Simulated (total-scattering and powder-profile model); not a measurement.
# Reading crystallite size from peak widths: RuS₂

RuS₂ (space group Pa3̄, No. 205), a = 5.611 Å. The lines were simulated for Cu Kα₁ and Kα₂ radiation with everything equal but the crystallites: large ones, ones of 20 nm and 12 nm, and ones with a microstrain of 0.2 %. The left panel shows the shape that the simulation gives one line, without its neighbours; the right one shows the widths of all lines. All widths are those of the Kα₁ line alone; the Kα₂ line beside it widens the peak that is measured.

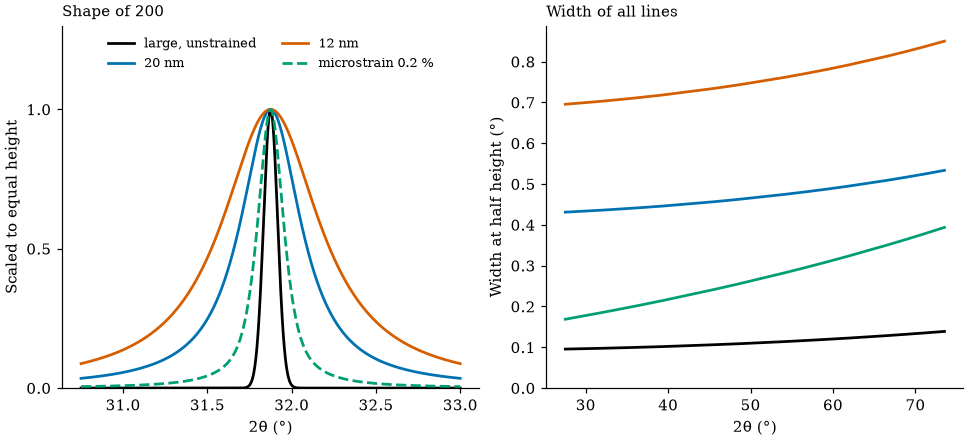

(200) at 31.9° is 0.097° wide for large, unstrained crystallites, which is the instrument's share, and 0.703° for crystallites of 12 nm. Scherrer's formula D = 0.9λ/(β cos θ), with the difference of 0.605° as β, gives 13.6 nm against the 12 nm put in; the two widths don't simply add, since the instrument's part is Gaussian and that of the size Lorentzian. Microstrain, a spread of the lattice constants, broadens lines by 4ε tan θ and so acts most at high angles (0.169° to 0.394° wide over this range at 0.2 %), while the size broadens them by 1/cos θ, nearly evenly at low angles. That difference tells the two apart.
